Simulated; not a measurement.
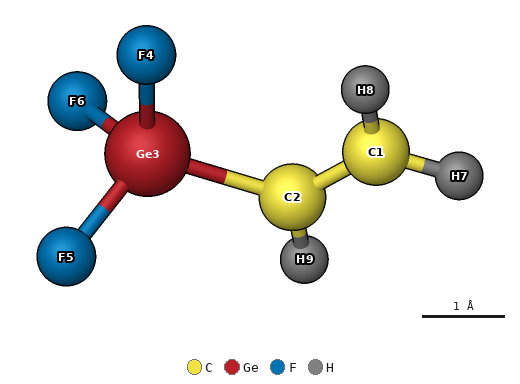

**Figure 1.** The structure (ball-and-stick view, seen at a tilt; atoms are numbered from 1 in the order of the input). Sticks mark near contacts.

## Single-point calculation, with input and output: C2H3F3Ge

The run: single-point calculation of C2H3F3Ge, SMILES C=[CH][Ge]([F])([F])[F]. Method and program: RKS BHLYP-D4/def2-TZVPP.

The geometry comes from this level: PBE0-D4/def2-TZVP.

### Input
```yaml
crystal:
  periodic: [false, false, false]
  atoms:
    - {symbol: C, position_ang: [0.265415, -1.514388, 0.415320]}
    - {symbol: C, position_ang: [0.368775, -0.223882, 0.705922]}
    - {symbol: Ge, position_ang: [-0.278102, 1.089295, -0.510918]}
    - {symbol: F, position_ang: [-0.950626, 0.354930, -1.906096]}
    - {symbol: F, position_ang: [0.919581, 2.174620, -1.076475]}
    - {symbol: F, position_ang: [-1.502559, 2.099593, 0.131175]}
    - {symbol: H, position_ang: [0.629283, -2.274925, 1.099329]}
    - {symbol: H, position_ang: [-0.182388, -1.864705, -0.508788]}
    - {symbol: H, position_ang: [0.819022, 0.113161, 1.633632]}
basis:
  gaussian: {orbitals: def2-TZVPP}
hamiltonian: {xc: {name: BHLYP}, dispersion: d4}
output: {orbitals: {seedname: orbitals}}
```

Launched with:
```bash
dft run in.yaml --threads 4 --pin off --events-out ev --progress --plain --max-ram 10444MiB
```

### Output
```
Functional definition: BHLYP
  name "BHLYP"
  cite "Becke, J. Chem. Phys. 98, 1372 (1993) doi:10.1063/1.464304"
  cite "Becke, Phys. Rev. A 38, 3098 (1988) doi:10.1103/PhysRevA.38.3098"
  cite "Lee, Yang & Parr, Phys. Rev. B 37, 785 (1988) doi:10.1103/PhysRevB.37.785"
  parameter a = 0.5
  exchange = (1 - a)*b88_x + a*exact_x
  correlation = lyp_c
1604 factors; their error is unknown
mean field evaluation 1: about -66787.0073 eV, gradient 6.4e1 eV
mean field evaluation 2: about -66786.3475 eV, gradient 7.3e1 eV
mean field evaluation 4: about -66793.6910 eV, gradient 1.8e0 eV
mean field evaluation 8: about -66793.7028 eV, gradient 2.8e-2 eV
mean field evaluation 16: about -66794.3248 eV, gradient 1.7e-4 eV
mean field -66794.32478301 eV, -2454.6461609563 hartree, gradient 3.0e-5 eV, S^2 0.000000; 0 other end points of the search recorded, 0 dependent functions left out
reference -66794.32493776 eV, -2454.6461666433 hartree; 37, 37 occupied and 208, 208 virtual orbitals, 1604 factors
Total energy: -66794.56153824 eV, -2454.6548615503 hartree
```

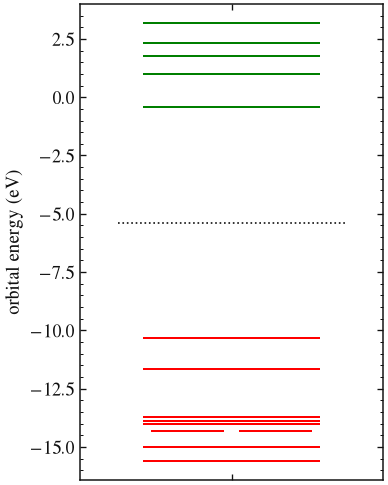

**Figure 2.** Orbital energies near the frontier; the dotted line parts filled from empty levels, and levels within 0.02 eV of each other stand side by side. Highest filled −10.31 eV, lowest empty −0.44 eV, 9.87 eV apart.

### Key numbers

```json
{"quantity": "outcome", "value": "converged"}
{"quantity": "total energy", "value": "−66794.5615 eV"}
{"quantity": "mean-field energy", "value": "−66794.3249 eV"}
{"quantity": "dispersion energy", "value": "−0.2366 eV"}
{"quantity": "SCF solution under orbital rotations", "value": "stable"}
{"quantity": "HOMO", "value": "−10.31 eV"}
{"quantity": "LUMO", "value": "−0.44 eV"}
{"quantity": "hardware", "value": "4 threads of Arm Neoverse V1, 23 GiB of memory available, shared host"}
{"quantity": "wall time", "value": "3.8 s (CPU time 14 s)"}
{"quantity": "peak memory", "value": "0.73 GiB"}
```
